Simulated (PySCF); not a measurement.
# Acetyl Chloride (C2H3ClO): electronic excitations and core binding energies

What electronic excitations and core binding energies should Acetyl Chloride (C2H3ClO) (`CC(=O)Cl`) show?

The runs use PySCF 2.14.0, with density-fitted response routines of our own; the level of theory stands in each step. All values are computed, except where a source is named. Atoms count from 0, in the outputs and in this text.

**Measured values to compare with.**

NIST CCCBDB Release 22 (SRD 101), experimental dipoles reports, for the gas: dipole moment 2.72 D.

The runs below are set against these values where they give the same quantity.

### 1 The molecule as given

7 atoms, charge 0, multiplicity 1; geometry from: GFN2-xTB.

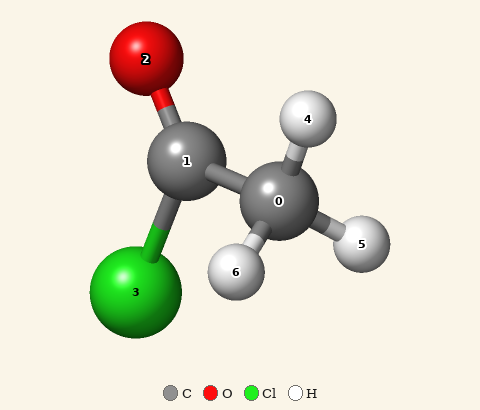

As it starts; carbon grey, oxygen red, chlorine green, hydrogen white, atoms numbered.

### 2 Ultraviolet spectrum: CAM-B3LYP/def2-SVPD

The job: settings as JSON, then the geometry in Å.

```
{"job": {"kind": "uv", "xc": "CAM-B3LYP", "basis": "def2-SVPD", "nstates": 8, "ntriplets": 3}, "charge": 0, "multiplicity": 1}
C     -0.680762    -0.064339     0.065741
C      0.746723     0.305991    -0.116137
O      1.216849     1.371962    -0.318875
Cl     1.807955    -1.114256     0.006398
H     -1.301939     0.824049    -0.020445
H     -0.816520    -0.523175     1.042776
H     -0.968972    -0.795326    -0.686536
```

Level: TDDFT CAM-B3LYP/def2-SVPD, vertical, gas phase, core orbitals frozen in the response.

Started as:

```sh
> OMP_NUM_THREADS=1 python probes_run.py task.json out
```

The driver reads the jobs from task.json and runs them one after another.

Standard output:

```text
coarse grid: 6744 points
cycle   1  E = -612.9238383378  dE =  5.869e-01  |g| = 8.233e-01  |ddm| = 3.420e+00
cycle   2  E = -612.6397120132  dE =  2.841e-01  |g| = 1.527e+00  |ddm| = 2.194e+00
cycle   3  E = -613.0665197059  dE = -4.268e-01  |g| = 9.992e-02  |ddm| = 1.381e+00
cycle   4  E = -613.0685969731  dE = -2.077e-03  |g| = 4.975e-02  |ddm| = 1.947e-01
cycle   5  E = -613.0691657141  dE = -5.687e-04  |g| = 8.975e-03  |ddm| = 6.661e-02
cycle   6  E = -613.0691896300  dE = -2.392e-05  |g| = 3.021e-03  |ddm| = 1.849e-02
cycle   7  E = -613.0691931043  dE = -3.474e-06  |g| = 8.049e-04  |ddm| = 7.360e-03
final grid: 61488 points
cycle   8  E = -613.1500590796  dE = -1.401e-05  |g| = 3.341e-03  |ddm| = 3.275e-02
cycle   9  E = -613.1500583314  dE =  7.481e-07  |g| = 4.051e-03  |ddm| = 9.414e-03
cycle  10  E = -613.1500616276  dE = -3.296e-06  |g| = 7.436e-04  |ddm| = 4.256e-03
cycle  11  E = -613.1500617368  dE = -1.092e-07  |g| = 1.412e-04  |ddm| = 9.104e-04
cycle  12  E = -613.1500617423  dE = -5.541e-09  |g| = 5.153e-05  |ddm| = 2.945e-04
cycle  13  E = -613.1500617432  dE = -8.838e-10  |g| = 1.248e-05  |ddm| = 8.078e-05
converged SCF energy = -613.1500617432

Static polarisability (au): isotropic 42.716, principal 32.544 43.236 52.369

Singlet excitations
state   eV       nm        f      main configurations
  1   5.1912    238.8   0.00005   H->L 0.95
  2   6.7428    183.9   0.00010   H-1->L 0.96
  3   7.1222    174.1   0.01466   H-2->L 0.80, H->L+2 0.13
  4   8.0292    154.4   0.04293   H-1->L+2 0.38, H->L+1 0.19, H->L+2 0.15
  5   8.2004    151.2   0.00079   H-2->L+2 0.64, H-2->L+1 0.25
  6   8.2797    149.7   0.04042   H->L+1 0.67, H->L+2 0.15
  7   8.6954    142.6   0.31210   H->L+2 0.32, H-1->L+2 0.21, H-1->L+1 0.12
  8   8.9425    138.6   0.03245   H-1->L+1 0.60, H-1->L+2 0.17, H-1->L+3 0.15

Triplet excitations (Tamm-Dancoff, eV): 4.6672 5.9303 6.5996
```

It took 12 s on 1 thread, shared host.

The orbitals next to the gap, with their largest atomic shares:

```
orbital      eV                       atoms
 HOMO−3  -12.99   O2 31 %, C0 26 %, C1 16 %
 HOMO−2  -10.87  Cl3 77 %, O2 12 %, C1 10 %
 HOMO−1  -10.79    Cl3 77 %, C1 9 %, C0 8 %
   HOMO  -10.10   O2 55 %, Cl3 30 %, C1 7 %
   LUMO    0.00  C1 40 %, O2 33 %, Cl3 11 %
 LUMO+1    1.11  C0 28 %, Cl3 23 %, C1 14 %
 LUMO+2    1.59   Cl3 63 %, C1 15 %, C0 9 %
```

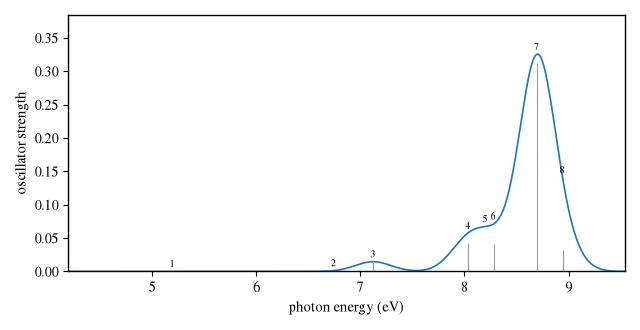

Absorption spectrum from the 8 singlet states computed; above the last one it falls off for lack of states. Lines are broadened to a width of 0.40 eV (Gaussian).

Further results of this job:

```
           property  computed  measured
  dipole moment (D)      2.88      2.72
polarisability (Å³)      6.33         –
 HOMO–LUMO gap (eV)     10.11         –
      −ε(HOMO) (eV)     10.10         –
```

Measured: gas; NIST CCCBDB Release 22 (SRD 101), experimental dipoles.

### 3 Core holes by ΔSCF: SCAN, X2C

The job, as its differences from that of step 2:

```diff
@@ -1,2 +1,2 @@
-{"job": {"kind": "uv", "xc": "CAM-B3LYP", "basis": "def2-SVPD", "nstates": 8, "ntriplets": 3}, "charge": 0, "multiplicity": 1}
+{"job": {"kind": "xps"}, "charge": 0, "multiplicity": 1}
 C     -0.680762    -0.064339     0.065741
```

With the program's defaults for keys left out, this is: delta-SCF UKS SCAN, pcX-2 on the ionised atom, pcseg-1 elsewhere, spin-free X2C.

Standard output:

```text
ground state, core basis on atom 0 (C), 106 functions
  cycle   1  E = -614.63034358  |g| = 7.28e-01
  cycle   2  E = -613.97113833  |g| = 1.93e+00
  cycle   3  E = -614.72134037  |g| = 2.48e-01
  cycle   4  E = -614.73651637  |g| = 8.46e-02
  cycle   5  E = -614.73812610  |g| = 3.06e-02
  cycle   6  E = -614.73836513  |g| = 7.46e-03
  cycle   7  E = -614.73837731  |g| = 2.59e-03
  cycle   8  E = -614.73838201  |g| = 3.10e-04
  E(ground) = -614.74918043 Eh
hole in C 1s of atom 0
  cycle   1  E = -603.45590417  |g| = 1.50e+00
  cycle   2  E = -602.65233462  |g| = 1.92e+00
  cycle   3  E = -603.84500527  |g| = 6.27e-01
  cycle   4  E = -603.88445084  |g| = 5.60e-01
  cycle   5  E = -603.99889886  |g| = 1.19e-01
  cycle   6  E = -604.00536545  |g| = 5.99e-02
  cycle   7  E = -604.00735318  |g| = 8.45e-03
  cycle   8  E = -604.00739081  |g| = 3.30e-03
  cycle   9  E = -604.00739913  |g| = 9.31e-04
  cycle  10  E = -604.00740027  |g| = 4.02e-04
  E(ion) = -604.01628089 Eh   <S^2> = 0.7670   hole on atom = 1.000   binding energy = 292.057 eV
ground state, core basis on atom 1 (C), 106 functions
  cycle   1  E = -614.74765876  |g| = 6.03e-02
  cycle   2  E = -614.74759002  |g| = 2.77e-02
  cycle   3  E = -614.74757957  |g| = 2.98e-02
  cycle   4  E = -614.74777562  |g| = 1.00e-02
  cycle   5  E = -614.74779376  |g| = 2.11e-03
  cycle   6  E = -614.74779621  |g| = 4.15e-04
  E(ground) = -614.75806978 Eh
hole in C 1s of atom 1
  cycle   1  E = -603.34702567  |g| = 1.50e+00
  cycle   2  E = -600.95938309  |g| = 2.50e+00
  cycle   3  E = -603.06339811  |g| = 1.20e+00
  cycle   4  E = -603.62806266  |g| = 8.07e-01
  cycle   5  E = -603.88633285  |g| = 1.67e-01
  cycle   6  E = -603.89318119  |g| = 8.72e-02
  cycle   7  E = -603.89833079  |g| = 2.12e-02
  cycle   8  E = -603.89858229  |g| = 6.92e-03
  cycle   9  E = -603.89863570  |g| = 3.22e-03
  cycle  10  E = -603.89866472  |g| = 1.80e-03
  cycle  11  E = -603.89867676  |g| = 6.40e-04
  cycle  12  E = -603.89867669  |g| = 3.34e-04
  E(ion) = -603.90470527 Eh   <S^2> = 0.7992   hole on atom = 1.000   binding energy = 295.335 eV
ground state, core basis on atom 2 (O), 106 functions
  cycle   1  E = -614.76836984  |g| = 9.77e-02
  cycle   2  E = -614.76674251  |g| = 9.90e-02
  cycle   3  E = -614.76730624  |g| = 8.40e-02
  cycle   4  E = -614.76863705  |g| = 6.94e-03
  cycle   5  E = -614.76865036  |g| = 1.01e-03
  cycle   6  E = -614.76865206  |g| = 3.88e-04
  E(ground) = -614.77643443 Eh
hole in O 1s of atom 2
  cycle   1  E = -594.13354379  |g| = 2.22e+00
  cycle   2  E = -593.07822681  |g| = 2.43e+00
  cycle   3  E = -594.65214518  |g| = 7.05e-01
  cycle   4  E = -594.64092040  |g| = 7.45e-01
  cycle   5  E = -594.96097348  |g| = 7.73e-02
  cycle   6  E = -594.96288092  |g| = 4.03e-02
  cycle   7  E = -594.96363869  |g| = 8.56e-03
  cycle   8  E = -594.96367230  |g| = 3.28e-03
  cycle   9  E = -594.96367957  |g| = 9.92e-04
  cycle  10  E = -594.96367931  |g| = 2.63e-04
  E(ion) = -594.97116189 Eh   <S^2> = 0.7652   hole on atom = 1.000   binding energy = 538.929 eV
ground state, core basis on atom 3 (Cl), 117 functions
  cycle   1  E = -614.92331901  |g| = 4.91e-01
  cycle   2  E = -614.91655674  |g| = 2.07e-01
  cycle   3  E = -614.88846112  |g| = 4.26e-01
  cycle   4  E = -614.92471231  |g| = 1.43e-02
  cycle   5  E = -614.92474573  |g| = 5.36e-03
  cycle   6  E = -614.92475343  |g| = 1.84e-03
  cycle   7  E = -614.92475392  |g| = 7.51e-04
  cycle   8  E = -614.92475259  |g| = 2.10e-04
  E(ground) = -614.91995091 Eh
hole in Cl 1s of atom 3
  cycle   1  E = -509.71572922  |g| = 5.47e+00
  cycle   2  E = -509.83647016  |g| = 2.36e+00
  cycle   3  E = -509.76463943  |g| = 1.61e+00
  cycle   4  E = -510.83678833  |g| = 5.57e-01
  cycle   5  E = -510.92728168  |g| = 2.69e-01
  cycle   6  E = -510.95351166  |g| = 8.23e-02
  cycle   7  E = -510.95666889  |g| = 2.07e-02
  cycle   8  E = -510.95685749  |g| = 4.60e-03
  cycle   9  E = -510.95686583  |g| = 2.27e-03
  cycle  10  E = -510.95686886  |g| = 5.13e-04
  cycle  11  E = -510.95686913  |g| = 2.59e-04
  E(ion) = -510.95994819 Eh   <S^2> = 0.7528   hole on atom = 1.000   binding energy = 2828.896 eV
hole in Cl 2p of atom 3
  cycle   1  E = -606.85119221  |g| = 1.70e+00
  cycle   2  E = -606.50997489  |g| = 1.56e+00
  cycle   3  E = -606.87563777  |g| = 1.01e+00
  cycle   4  E = -607.30121956  |g| = 1.69e-01
  cycle   5  E = -607.30788897  |g| = 8.92e-02
  cycle   6  E = -607.31186471  |g| = 2.37e-02
  cycle   7  E = -607.31212373  |g| = 4.61e-03
  cycle   8  E = -607.31213201  |g| = 1.82e-03
  cycle   9  E = -607.31213386  |g| = 5.98e-04
  cycle  10  E = -607.31213396  |g| = 2.82e-04
  E(ion) = -607.31584972 Eh   <S^2> = 0.7530   hole on atom = 1.001   binding energy = 206.918 eV
  2p3/2 = 206.326 eV   2p1/2 = 207.980 eV
```

Run time: 22 s. Hardware: 1 thread, shared host.

Binding energies by hole, beside the orbital energy of the ground state; the difference holds orbital relaxation and, for a density functional, its self-interaction error:

```
       hole  stands for                    environment  ΔSCF (eV; 2p as the shell's mean)  −ε (eV)   ⟨S²⟩
  C1s on C0          C0  methyl carbon α to a carbonyl                             292.06    274.7  0.767
  C1s on C1          C1                carbonyl carbon                             295.34    277.9  0.799
  O1s on O2          O2                carbonyl oxygen                             538.93    517.5  0.765
Cl1s on Cl3         Cl3           chlorine bonded to C                            2828.90   2763.8  0.753
Cl2p on Cl3         Cl3           chlorine bonded to C                             206.88    193.7  0.753
```

With the spin-orbit splitting: Cl3 2p3/2 206.33, 2p1/2 207.98 eV. The table gives each 2p level as the mean over the whole 2p shell (two parts 2p3/2, one part 2p1/2), which differs a little from the single hole in the log.

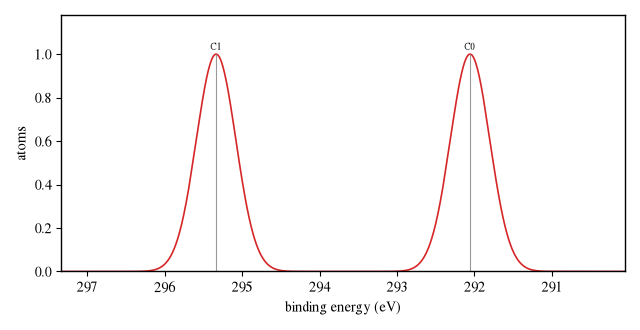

The C1s photoelectron lines, weighted by the number of atoms. Lines are broadened to a width of 0.60 eV (Gaussian).

### 4 What came out

| quantity | value |
| --- | --- |
| lowest singlet (CAM-B3LYP/def2-SVPD) | 5.19 eV (239 nm), f = 0.000 |
| brightest single state of those computed | state 7, 8.70 eV, f = 0.312 |
| lowest triplet | 4.67 eV |
| C1s binding energies, SCAN/pcX-2 | C1 295.34, C0 292.06 eV |
| O1s binding energies, SCAN/pcX-2 | O2 538.93 eV |
| Cl1s binding energies, SCAN/pcX-2 | Cl3 2828.90 eV |
| Cl2p binding energies, SCAN/pcX-2 | Cl3 206.88 eV |

**Reading.** The first singlet state (HOMO→LUMO 0.95) lies at 5.19 eV and is dark; of the 8 states computed, the strongest absorption comes from state 7 at 8.70 eV. The lowest triplet lies 0.52 eV below the lowest singlet (triplets in Tamm-Dancoff, singlets in full TDDFT). The dipole moment, 2.88 D, compares with 2.72 D measured. C1 (carbonyl carbon) binds its C1s electron 3.28 eV more tightly than C0 (methyl carbon α to a carbonyl).
